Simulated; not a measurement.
**SrAlO: geometry relaxation (part 1 of 2)**

SrAlO (6 atoms in the cell), computed with DFT PBE, scalar-relativistic, plane waves, PAW, no spin polarisation.

The structure was made by a generator, so it may or may not be a known phase.

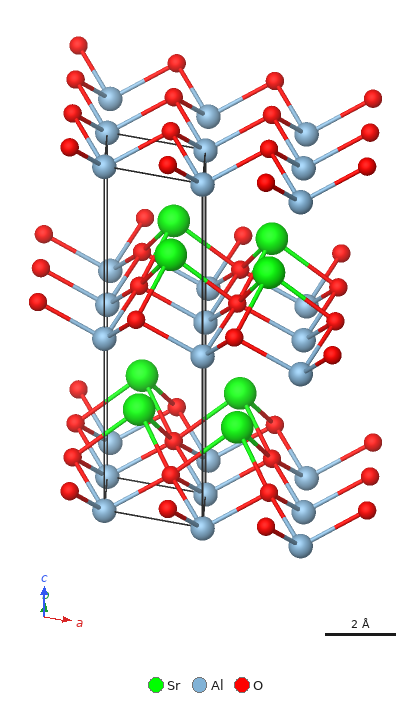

Fig. 1: The structure as given in the input (ball-and-stick view of the cell of the calculation, repeated 2 × 2 × 1, seen at an oblique angle; bonded neighbours outside the cell are drawn too). Near neighbours in the crystal (not all of them lie inside the picture): Sr has 3 O at 2.41 Å; Al has 3 O at 2.21 Å; O has 3 Al at 2.21 Å and 3 Sr at 2.41 Å.

## The input
```yaml
crystal:
  lattice:
    - [3.32841682, 0.0, 0.0]
    - [-1.66420841, 2.88249352, 0.0]
    - [0.0, 0.0, 10.40758141]
  atoms:
    - { symbol: Sr, position: [0.66666667, 0.33333333, 0.74339199] }
    - { symbol: Sr, position: [0.33333333, 0.66666667, 0.24339199] }
    - { symbol: Al, position: [0.0, 0.0, 0.498023] }
    - { symbol: Al, position: [0.0, 0.0, 0.998023] }
    - { symbol: O, position: [0.33333333, 0.66666667, 0.60322303] }
    - { symbol: O, position: [0.66666667, 0.33333333, 0.10322303] }
basis:
  ecutwfc: 420
kpoints:
  mp_grid: { grid: [6, 6, 2] }
hamiltonian:
  xc: pbe
scf:
  occupations: { method: gaussian, width: 0.1 }
  lower_state_search: "off"
output:
  forces: true
  stress: true
  eigenvalues: true
relax:
  adjacent_minimum: "off"
  f_tol: 0.04
  max_steps: 70
  cell: { stress_tol: 0.4 }
```

Machine: 1 thread of Intel Xeon @ 2.70GHz, 189 GiB of memory available, shared host.

Launch command:
```bash
dft run input.yaml --threads 1 --pin off --max-ram 2560MiB --backend cpu --events-out ev --progress --plain --runs-dir out
```

## What the program printed
```
Engine: dft, x86_64-unknown-linux-gnu
Pseudopotentials: kind: paw
Pseudopotential: Sr, paw, valence charge 10, recommended cutoff 420 eV (normal), Sr.paw
Pseudopotential: Al, paw, valence charge 3, recommended cutoff 420 eV (normal), Al.paw
Pseudopotential: O, paw, valence charge 6, recommended cutoff 420 eV (normal), O.paw
Functional definition: PBE
  parameter kappa = 0.804
  parameter beta = 0.06672455060314922
  exchange = pbe_x(kappa = kappa, mu = beta*pi^2/3)
  correlation = pbe_c(beta = beta)
Crystal: 6 atoms, lattice volume = 99.852 Å³
Basis set: ecut = 420 eV, 1991 PW (Γ), exchange–correlation on 48×48×144 points (8 copies of the dense FFT grid, shifted against one another)
Bands: 25, of which v1, the nominal top of the filled ones, is band 19 counted from 1 (18 counted from 0)
Symmetry: 12 space group operations
Space group: P63mc (ITA 186), of the structure as read, at distance tolerance 4.6e-5 Å
k-points: 14 of 72
Non-local potential: Sr, projectors of the file, l = 0: 3, l = 1: 2, l = 2: 2
Non-local potential: Al, projectors of the file, l = 0: 2, l = 1: 2, l = 2: 1
Non-local potential: O, projectors of the file, l = 0: 2, l = 1: 2, l = 2: 1
PAW form: soft (Blöchl's): semilocal exchange-correlation on the pseudo side does not see the compensation charge
PAW one-centre angular grid: Sr, 110 points (default); XC on 64 Gauss nodes
PAW one-centre angular grid: Al, 110 points (default); XC on 64 Gauss nodes
PAW one-centre angular grid: O, 110 points (default); XC on 64 Gauss nodes
Initial density: superposition of atomic densities (neutral atoms: chi_scale 0, normalization atom), corrected by the library's trained network
Initial wavefunctions: pseudopotential atomic-orbital guess
Functional: x = pbe(κ = 0.804, μ = 0.2195149727645171), c = pbe(β = 0.06672455060314922)
SCF iter   1: F=—  HF=-9299.287503 eV  |F-HF|=—  |Δ(HF+E_count)|=         —  Δρ=4.71e-3  dr2=4.12e-2  ethr=1.77e-3  ⟨swp⟩=9.1  Hψ=2310  notcnv=0
preconditioner: auto → Kerker (q_TF=auto, 2.323 Å⁻¹)  [metal: Δε(μ)=0.023 eV  Ē_g=13.264 eV  σ=0.100 eV  W_gap=0.13  n_scr=24 (ndim 8)  ℏωp=21.7 eV  f_vac=0.000  D(μ)=4.22/eV (n_scr^D=38)]
SCF iter   2: F=—  HF=-9299.284401 eV  |F-HF|=—  |Δ(HF+E_count)|=   3.10e-3  Δρ=2.91e-3  dr2=1.82e-2  ethr=1.08e-4  ⟨swp⟩=1.0  Hψ=462  notcnv=0
SCF iter   3: F=—  HF=-9299.282598 eV  |F-HF|=—  |Δ(HF+E_count)|=   1.80e-3  Δρ=2.79e-3  dr2=6.24e-3  ethr=4.79e-5  ⟨swp⟩=2.0  Hψ=450  notcnv=0  defer=1
SCF iter   4: F=—  HF=-9299.281278 eV  |F-HF|=—  |Δ(HF+E_count)|=   1.32e-3  Δρ=4.29e-4  dr2=2.47e-4  ethr=1.64e-5  ⟨swp⟩=2.1  Hψ=490  notcnv=0
SCF iter   5: F=—  HF=-9299.281273 eV  |F-HF|=—  |Δ(HF+E_count)|=   5.00e-6  Δρ=1.68e-4  dr2=3.30e-5  ethr=6.51e-7  ⟨swp⟩=2.6  Hψ=524  notcnv=0
SCF iter   6: F=—  HF=-9299.281368 eV  |F-HF|=—  |Δ(HF+E_count)|=   9.58e-5  Δρ=4.21e-5  dr2=3.82e-6  ethr=8.69e-8  ⟨swp⟩=2.2  Hψ=541  notcnv=0
SCF iter   7: F=—  HF=-9299.281368 eV  |F-HF|=—  |Δ(HF+E_count)|=   3.55e-7  Δρ=1.02e-5  dr2=2.71e-7  ethr=1.00e-8  ⟨swp⟩=2.1  Hψ=427  notcnv=0
SCF iter   8: F=-9299.281368 eV  HF=-9299.281368 eV  |F-HF|=3.11e-8  |Δ(HF+E_count)|=   3.35e-8  Δρ=3.96e-6  dr2=3.90e-8  ethr=2.63e-10  ⟨swp⟩=10.3  Hψ=1812  notcnv=0
SCF 1 converged in 8 iterations: F = -9299.281368 eV  dr2 = 3.90e-8
  greatest PAW one-centre occupation: 0.987 electrons in one spin orbital (limit 2), on the Sr atom at site 1 (counted from 0), in its partial waves of l = 0
relax step   1: F+E_penalty+E_count = -9299.28136806 eV  Δ(F+E_penalty+E_count) = +0.000e0 eV  max|allowed force component| = 1.830e0 eV/Å  Δτ_max = 0.0000 Å  P = +11.214 GPa  Ω = 99.852 Å³  (8 SCF iters, dr2 threshold 1.00e-7 eV, accepted)
Crystal: 6 atoms, lattice volume = 106.226 Å³
Basis set: ecut = 420 eV, 2123 PW (Γ), exchange–correlation on 48×48×144 points (8 copies of the dense FFT grid, shifted against one another)
Initial density: handed on by an earlier stage of this run
Initial wavefunctions: those handed on with the density
iter 1 solved again at ethr=2.10e-3 eV; its pass at ethr=3.10e-3 eV (dr2=7.99e-1 eV) is discarded
SCF iter   1: F=—  HF=-9299.905094 eV  |F-HF|=—  |Δ(HF+E_count)|=         —  Δρ=2.04e-2  dr2=7.99e-1  ethr=2.10e-3  ⟨swp⟩=1.0  Hψ=2436  notcnv=0
preconditioner: auto → Resta (q_TF=auto, 2.299 Å⁻¹)  ε∞=3.7  [insulator: Δε(μ)=0.107 eV  Ē_g=12.757 eV  σ=0.100 eV  W_gap=0.53  n_scr=24 (ndim 8)  ℏωp=21.0 eV  f_vac=0.000  D(μ)=3.05/eV (n_scr^D=24)  ε∞_Penn≈3.7]
SCF iter   2: F=—  HF=-9299.747084 eV  |F-HF|=—  |Δ(HF+E_count)|=   1.58e-1  Δρ=7.22e-3  dr2=1.22e-1  ethr=2.10e-3  ⟨swp⟩=3.0  Hψ=605  notcnv=0
preconditioner: auto → Kerker (q_TF=auto, 2.299 Å⁻¹)  [metal: Δε(μ)=0.094 eV  Ē_g=12.840 eV  σ=0.100 eV  W_gap=0.44  n_scr=24 (ndim 8)  ℏωp=21.0 eV  f_vac=0.000  D(μ)=3.64/eV (n_scr^D=38)]
SCF iter   3: F=—  HF=-9299.717907 eV  |F-HF|=—  |Δ(HF+E_count)|=   2.92e-2  Δρ=1.95e-3  dr2=7.45e-3  ethr=3.20e-4  ⟨swp⟩=2.3  Hψ=560  notcnv=0  defer=15
SCF iter   4: F=—  HF=-9299.716677 eV  |F-HF|=—  |Δ(HF+E_count)|=   1.23e-3  Δρ=5.69e-4  dr2=2.77e-4  ethr=1.96e-5  ⟨swp⟩=2.5  Hψ=535  notcnv=0  defer=15
SCF iter   5: F=—  HF=-9299.716713 eV  |F-HF|=—  |Δ(HF+E_count)|=   3.68e-5  Δρ=1.16e-4  dr2=1.84e-5  ethr=7.30e-7  ⟨swp⟩=2.5  Hψ=589  notcnv=0  defer=16
SCF iter   6: F=—  HF=-9299.716717 eV  |F-HF|=—  |Δ(HF+E_count)|=   3.11e-6  Δρ=2.88e-5  dr2=1.01e-6  ethr=4.84e-8  ⟨swp⟩=2.4  Hψ=598  notcnv=0  defer=16
SCF iter   7: F=-9299.716717 eV  HF=-9299.716717 eV  |F-HF|=2.08e-8  |Δ(HF+E_count)|=   3.56e-7  Δρ=7.87e-6  dr2=7.70e-8  ethr=1.58e-9  ⟨swp⟩=11.1  Hψ=1815  notcnv=0
SCF 2 converged in 7 iterations: F = -9299.716717 eV  dr2 = 7.70e-8
relax step   2: F+E_penalty+E_count = -9299.71671692 eV  Δ(F+E_penalty+E_count) = -4.353e-1 eV  max|allowed force component| = 1.151e0 eV/Å  Δτ_max = 0.1994 Å  P = +1.761 GPa  Ω = 106.226 Å³  energy of the carried Pulay correction = -9.311e-3 eV  (7 SCF iters, dr2 threshold 6.00e-7 eV, accepted)
Crystal: 6 atoms, lattice volume = 113.721 Å³
Basis set: ecut = 420 eV, 2209 PW (Γ), exchange–correlation on 48×48×144 points (8 copies of the dense FFT grid, shifted against one another)
SCF iter   1: F=—  HF=-9300.149196 eV  |F-HF|=—  |Δ(HF+E_count)|=         —  Δρ=2.00e-2  dr2=1.61e0  ethr=3.10e-3  ⟨swp⟩=8.4  Hψ=1955  notcnv=0
preconditioner: auto → Kerker (q_TF=auto, 2.273 Å⁻¹)  [metal: Δε(μ)=0.024 eV  Ē_g=11.850 eV  σ=0.100 eV  W_gap=0.13  n_scr=26 (ndim 8)  ℏωp=19.1 eV  f_vac=0.000  D(μ)=8.33/eV (n_scr^D=78)]
SCF iter   2: F=—  HF=-9299.938133 eV  |F-HF|=—  |Δ(HF+E_count)|=   2.11e-1  Δρ=1.08e-2  dr2=4.84e-1  ethr=3.10e-3  ⟨swp⟩=2.1  Hψ=509  notcnv=0  defer=8
SCF iter   3: F=—  HF=-9299.852092 eV  |F-HF|=—  |Δ(HF+E_count)|=   8.60e-2  Δρ=8.75e-3  dr2=2.03e-1  ethr=1.27e-3  ⟨swp⟩=2.0  Hψ=523  notcnv=0  defer=12
SCF iter   4: F=—  HF=-9299.810200 eV  |F-HF|=—  |Δ(HF+E_count)|=   4.19e-2  Δρ=1.75e-3  dr2=4.81e-3  ethr=5.35e-4  ⟨swp⟩=2.5  Hψ=515  notcnv=0  defer=12
SCF iter   5: F=—  HF=-9299.809973 eV  |F-HF|=—  |Δ(HF+E_count)|=   2.27e-4  Δρ=6.16e-4  dr2=6.82e-4  ethr=1.27e-5  ⟨swp⟩=2.6  Hψ=702  notcnv=0  defer=12
SCF iter   6: F=—  HF=-9299.809906 eV  |F-HF|=—  |Δ(HF+E_count)|=   6.74e-5  Δρ=1.16e-4  dr2=2.37e-5  ethr=1.79e-6  ⟨swp⟩=2.4  Hψ=513  notcnv=0  defer=12
SCF iter   7: F=—  HF=-9299.809974 eV  |F-HF|=—  |Δ(HF+E_count)|=   6.79e-5  Δρ=2.54e-5  dr2=1.47e-6  ethr=6.24e-8  ⟨swp⟩=2.4  Hψ=534  notcnv=0  defer=12
SCF iter   8: F=-9299.809974 eV  HF=-9299.809974 eV  |F-HF|=1.81e-9  |Δ(HF+E_count)|=   4.44e-8  Δρ=6.43e-6  dr2=7.30e-8  ethr=1.58e-9  ⟨swp⟩=11.6  Hψ=1826  notcnv=0
SCF 3 converged in 8 iterations: F = -9299.809974 eV  dr2 = 7.30e-8
relax step   3: F+E_penalty+E_count = -9299.80997375 eV  Δ(F+E_penalty+E_count) = -9.326e-2 eV  max|allowed force component| = 2.856e-1 eV/Å  Δτ_max = 0.1184 Å  P = -1.862 GPa  Ω = 113.721 Å³  energy of the carried Pulay correction = -1.955e-2 eV  (8 SCF iters, dr2 threshold 6.00e-7 eV, accepted)
Crystal: 6 atoms, lattice volume = 112.451 Å³
Basis set: ecut = 420 eV, 2173 PW (Γ), exchange–correlation on 48×48×144 points (8 copies of the dense FFT grid, shifted against one another)
iter 1 solved again at ethr=1.72e-4 eV; its pass at ethr=3.10e-3 eV (dr2=6.53e-2 eV) is discarded
SCF iter   1: F=—  HF=-9299.868295 eV  |F-HF|=—  |Δ(HF+E_count)|=         —  Δρ=5.55e-3  dr2=6.66e-2  ethr=1.72e-4  ⟨swp⟩=1.4  Hψ=2181  notcnv=0
preconditioner: auto → Kerker (q_TF=auto, 2.277 Å⁻¹)  [metal: Δε(μ)=0.067 eV  Ē_g=12.784 eV  σ=0.100 eV  W_gap=0.34  n_scr=24 (ndim 8)  ℏωp=20.4 eV  f_vac=0.000  D(μ)=8.29/eV (n_scr^D=84)]
SCF iter   2: F=—  HF=-9299.859446 eV  |F-HF|=—  |Δ(HF+E_count)|=   8.85e-3  Δρ=2.82e-3  dr2=1.42e-2  ethr=1.72e-4  ⟨swp⟩=2.1  Hψ=440  notcnv=0
SCF iter   3: F=—  HF=-9299.856985 eV  |F-HF|=—  |Δ(HF+E_count)|=   2.46e-3  Δρ=1.40e-3  dr2=6.99e-3  ethr=3.74e-5  ⟨swp⟩=2.0  Hψ=430  notcnv=0
SCF iter   4: F=—  HF=-9299.855510 eV  |F-HF|=—  |Δ(HF+E_count)|=   1.47e-3  Δρ=4.34e-4  dr2=1.68e-4  ethr=1.84e-5  ⟨swp⟩=2.1  Hψ=415  notcnv=0
SCF iter   5: F=—  HF=-9299.855448 eV  |F-HF|=—  |Δ(HF+E_count)|=   6.24e-5  Δρ=1.08e-4  dr2=1.25e-5  ethr=4.41e-7  ⟨swp⟩=2.1  Hψ=577  notcnv=0
SCF iter   6: F=—  HF=-9299.855449 eV  |F-HF|=—  |Δ(HF+E_count)|=   1.29e-6  Δρ=2.71e-5  dr2=9.24e-7  ethr=3.30e-8  ⟨swp⟩=2.1  Hψ=486  notcnv=0
SCF iter   7: F=-9299.855449 eV  HF=-9299.855449 eV  |F-HF|=4.92e-9  |Δ(HF+E_count)|=   1.06e-7  Δρ=5.52e-6  dr2=3.62e-8  ethr=1.58e-9  ⟨swp⟩=7.1  Hψ=1744  notcnv=0
SCF 4 converged in 7 iterations: F = -9299.855449 eV  dr2 = 3.62e-8
relax step   4: F+E_penalty+E_count = -9299.85544934 eV  Δ(F+E_penalty+E_count) = -4.548e-2 eV  max|allowed force component| = 1.127e-1 eV/Å  Δτ_max = 0.0305 Å  P = -1.222 GPa  Ω = 112.451 Å³  energy of the carried Pulay correction = -1.787e-2 eV  (7 SCF iters, dr2 threshold 6.00e-7 eV, accepted)
Crystal: 6 atoms, lattice volume = 109.312 Å³
Basis set: ecut = 420 eV, 2137 PW (Γ), exchange–correlation on 48×48×144 points (8 copies of the dense FFT grid, shifted against one another)
iter 1 solved again at ethr=3.04e-4 eV; its pass at ethr=3.10e-3 eV (dr2=1.15e-1 eV) is discarded
SCF iter   1: F=—  HF=-9299.907711 eV  |F-HF|=—  |Δ(HF+E_count)|=         —  Δρ=5.21e-3  dr2=1.14e-1  ethr=3.04e-4  ⟨swp⟩=1.0  Hψ=2092  notcnv=0
preconditioner: auto → Kerker (q_TF=auto, 2.288 Å⁻¹)  [metal: Δε(μ)=0.074 eV  Ē_g=12.921 eV  σ=0.100 eV  W_gap=0.40  n_scr=24 (ndim 8)  ℏωp=20.7 eV  f_vac=0.000  D(μ)=6.56/eV (n_scr^D=64)]
SCF iter   2: F=—  HF=-9299.892455 eV  |F-HF|=—  |Δ(HF+E_count)|=   1.53e-2  Δρ=3.05e-3  dr2=3.81e-2  ethr=2.99e-4  ⟨swp⟩=1.1  Hψ=352  notcnv=0
SCF iter   3: F=—  HF=-9299.884921 eV  |F-HF|=—  |Δ(HF+E_count)|=   7.53e-3  Δρ=2.57e-3  dr2=1.73e-2  ethr=1.00e-4  ⟨swp⟩=2.1  Hψ=446  notcnv=0
SCF iter   4: F=—  HF=-9299.881463 eV  |F-HF|=—  |Δ(HF+E_count)|=   3.46e-3  Δρ=5.62e-4  dr2=2.13e-4  ethr=4.55e-5  ⟨swp⟩=2.5  Hψ=463  notcnv=0
SCF iter   5: F=—  HF=-9299.881493 eV  |F-HF|=—  |Δ(HF+E_count)|=   2.99e-5  Δρ=1.24e-4  dr2=3.63e-5  ethr=5.59e-7  ⟨swp⟩=2.1  Hψ=552  notcnv=0
SCF iter   6: F=—  HF=-9299.881492 eV  |F-HF|=—  |Δ(HF+E_count)|=   1.43e-7  Δρ=3.60e-5  dr2=2.20e-6  ethr=9.56e-8  ⟨swp⟩=3.0  Hψ=569  notcnv=0
SCF iter   7: F=-9299.881493 eV  HF=-9299.881493 eV  |F-HF|=2.91e-9  |Δ(HF+E_count)|=   1.12e-7  Δρ=6.75e-6  dr2=7.61e-8  ethr=1.58e-9  ⟨swp⟩=8.5  Hψ=1771  notcnv=0
SCF 5 converged in 7 iterations: F = -9299.881493 eV  dr2 = 7.61e-8
relax step   5: F+E_penalty+E_count = -9299.88149251 eV  Δ(F+E_penalty+E_count) = -2.604e-2 eV  max|allowed force component| = 8.020e-2 eV/Å  Δτ_max = 0.0188 Å  P = -0.155 GPa  Ω = 109.312 Å³  energy of the carried Pulay correction = -1.362e-2 eV  (7 SCF iters, dr2 threshold 6.00e-7 eV, accepted)
Crystal: 6 atoms, lattice volume = 108.775 Å³
iter 1 solved again at ethr=3.14e-5 eV; its pass at ethr=3.10e-3 eV (dr2=1.19e-2 eV) is discarded
SCF iter   1: F=—  HF=-9299.887410 eV  |F-HF|=—  |Δ(HF+E_count)|=         —  Δρ=1.89e-3  dr2=1.31e-2  ethr=3.14e-5  ⟨swp⟩=2.9  Hψ=2011  notcnv=0
preconditioner: auto → Kerker (q_TF=auto, 2.290 Å⁻¹)  [metal: Δε(μ)=0.077 eV  Ē_g=12.959 eV  σ=0.100 eV  W_gap=0.41  n_scr=24 (ndim 8)  ℏωp=20.8 eV  f_vac=0.000  D(μ)=6.72/eV (n_scr^D=64)]
SCF iter   2: F=—  HF=-9299.885662 eV  |F-HF|=—  |Δ(HF+E_count)|=   1.75e-3  Δρ=1.07e-3  dr2=4.22e-3  ethr=3.14e-5  ⟨swp⟩=2.0  Hψ=432  notcnv=0
SCF iter   3: F=—  HF=-9299.884855 eV  |F-HF|=—  |Δ(HF+E_count)|=   8.07e-4  Δρ=9.60e-4  dr2=2.29e-3  ethr=1.11e-5  ⟨swp⟩=2.0  Hψ=484  notcnv=0
SCF iter   4: F=—  HF=-9299.884373 eV  |F-HF|=—  |Δ(HF+E_count)|=   4.82e-4  Δρ=2.08e-4  dr2=3.51e-5  ethr=6.03e-6  ⟨swp⟩=2.4  Hψ=501  notcnv=0
SCF iter   5: F=—  HF=-9299.884347 eV  |F-HF|=—  |Δ(HF+E_count)|=   2.61e-5  Δρ=4.93e-5  dr2=2.74e-6  ethr=9.24e-8  ⟨swp⟩=2.3  Hψ=560  notcnv=0
SCF iter   6: F=-9299.884347 eV  HF=-9299.884347 eV  |F-HF|=5.55e-8  |Δ(HF+E_count)|=   6.50e-7  Δρ=1.12e-5  dr2=2.69e-7  ethr=1.06e-9  ⟨swp⟩=8.0  Hψ=1863  notcnv=0
SCF 6 converged in 6 iterations: F = -9299.884347 eV  dr2 = 2.69e-7
relax step   6: F+E_penalty+E_count = -9299.88434741 eV  Δ(F+E_penalty+E_count) = -2.855e-3 eV  max|allowed force component| = 1.658e-2 eV/Å  Δτ_max = 0.0100 Å  P = -0.141 GPa  Ω = 108.775 Å³  energy of the carried Pulay correction = -1.288e-2 eV  (6 SCF iters, dr2 threshold 4.02e-7 eV, accepted)
Basis set: ecut = 420 eV, 2137 PW (Γ), exchange–correlation on 48×48×150 points (8 copies of the dense FFT grid, shifted against one another)
Initial wavefunctions: pseudopotential atomic-orbital guess (no wavefunctions were taken with the density)
iter 1 solved again at ethr=5.48e-6 eV; its pass at ethr=3.10e-3 eV (dr2=2.08e-3 eV) is discarded
SCF iter   1: F=—  HF=-9299.906827 eV  |F-HF|=—  |Δ(HF+E_count)|=         —  Δρ=6.24e-4  dr2=7.24e-5  ethr=5.48e-6  ⟨swp⟩=3.0  Hψ=3033  notcnv=0
preconditioner: auto → Kerker (q_TF=auto, 2.290 Å⁻¹)  [metal: Δε(μ)=0.089 eV  Ē_g=12.974 eV  σ=0.100 eV  W_gap=0.47  n_scr=24 (ndim 8)  ℏωp=20.8 eV  f_vac=0.000  D(μ)=7.18/eV (n_scr^D=66)]
SCF iter   2: F=—  HF=-9299.906997 eV  |F-HF|=—  |Δ(HF+E_count)|=   1.70e-4  Δρ=2.99e-4  dr2=2.80e-5  ethr=1.90e-7  ⟨swp⟩=2.0  Hψ=596  notcnv=0
SCF iter   3: F=—  HF=-9299.907036 eV  |F-HF|=—  |Δ(HF+E_count)|=   3.94e-5  Δρ=1.50e-4  dr2=3.11e-6  ethr=7.37e-8  ⟨swp⟩=2.1  Hψ=431  notcnv=0
SCF iter   4: F=—  HF=-9299.907053 eV  |F-HF|=—  |Δ(HF+E_count)|=   1.68e-5  Δρ=4.95e-6  dr2=1.64e-8  ethr=8.19e-9  ⟨swp⟩=2.0  Hψ=579  notcnv=0
SCF iter   5: F=-9299.907053 eV  HF=-9299.907053 eV  |F-HF|=8.91e-11  |Δ(HF+E_count)|=   2.39e-8  Δρ=9.81e-7  dr2=1.62e-9  ethr=1.01e-11  ⟨swp⟩=7.1  Hψ=1724  notcnv=0
SCF 7 converged in 5 iterations: F = -9299.907053 eV  dr2 = 1.62e-9
relax step   7: F+E_penalty+E_count = -9299.90705299 eV  Δ(F+E_penalty+E_count) = -2.271e-2 eV  max|allowed force component| = 1.745e-2 eV/Å  Δτ_max = 0.0000 Å  P = +0.187 GPa  Ω = 108.775 Å³  stress off target by 3.48e-1 GPa  SCF on the basis re-selected at this cell (its energy is not comparable with the rows above)  (5 SCF iters)
```

The PBE cell relaxation behind this (6 atoms in its input) took 40 s of wall time on one thread of Intel Xeon at 2.7 GHz. The machine was shared, so the time is rough. The program was a development build.
